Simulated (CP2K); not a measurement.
**C (slab): density, localisation and related maps**

```
CELL_PARAMETERS angstrom
2.46000 0.00000 0.00000
-1.23000 2.13042 0.00000
0.00000 0.00000 33.95500
ATOMIC_POSITIONS crystal
C 0.66667 0.33333 0.22088
C 0.33333 0.66667 0.22121
C 0.66667 0.33333 0.45042
C 0.33333 0.66667 0.45074
C 0.33333 0.66667 0.54926
C 0.00000 0.00000 0.54958
C 0.33333 0.66667 0.77879
C 0.00000 0.00000 0.77912
```

Computed with Kohn-Sham DFT of a periodic cell, PBE, GTH-PBE with UZH-TZVP basis in CP2K 2026.2.

In a pseudopotential calculation such maps are meaningful between the atoms, not at the nuclei.

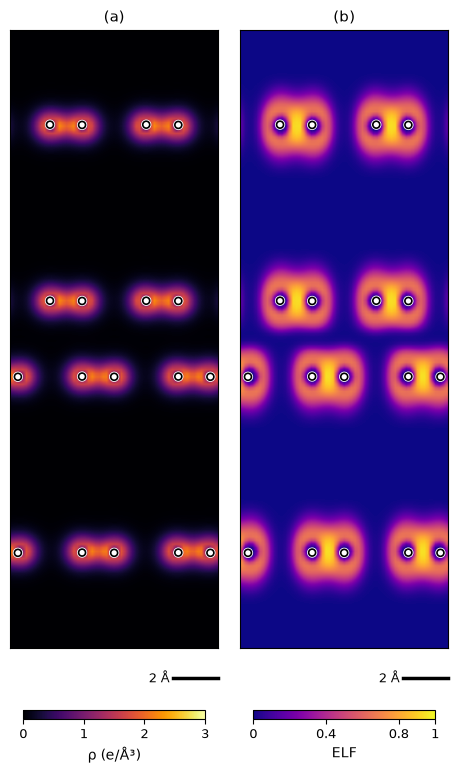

Figure 1. (a) valence pseudo-density; (b) electron localisation function on the (110) plane of the calculation cell, a cut from vacuum to vacuum. Circles mark the nuclei in the plane (C).

### Interpret the plot.

- Atoms in the plane: C.
- C–C (1.42 Å): ρ at the midpoint is about 2 e/Å³; the ELF peaks at about 0.95 between the atoms: a covalent bond.
- The density dies away to nearly zero in the vacuum.

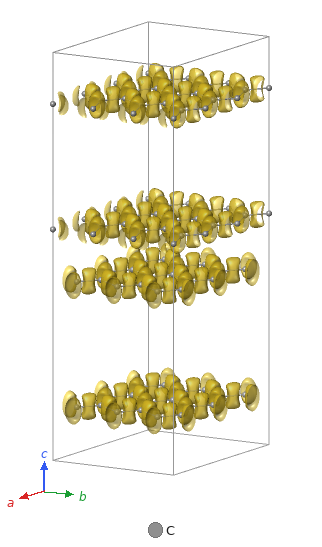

Figure 2. Isosurface of the electron localisation function at 0.7 (yellow), seen at an oblique angle. Only the valence region is drawn (cores and ρ < 0.01 e/Å³ removed). Sticks mark near contacts.

### Identify the bonds, lone pairs and shells in this picture.

At this value the surface marks out twelve regions between bonded C–C atoms (shared pairs), counted in one cell of 8 atoms. Counts are for one cell; the picture repeats the cell along the surface.

Timing: the CP2K run behind this took 52 s on 2 MPI ranks of Arm Neoverse V2. Command: `OMP_NUM_THREADS=1 mpirun -n 2 cp2k.psmp -i c_workfunction.inp -o c_workfunction.out`. The host was shared, so the time is rough.
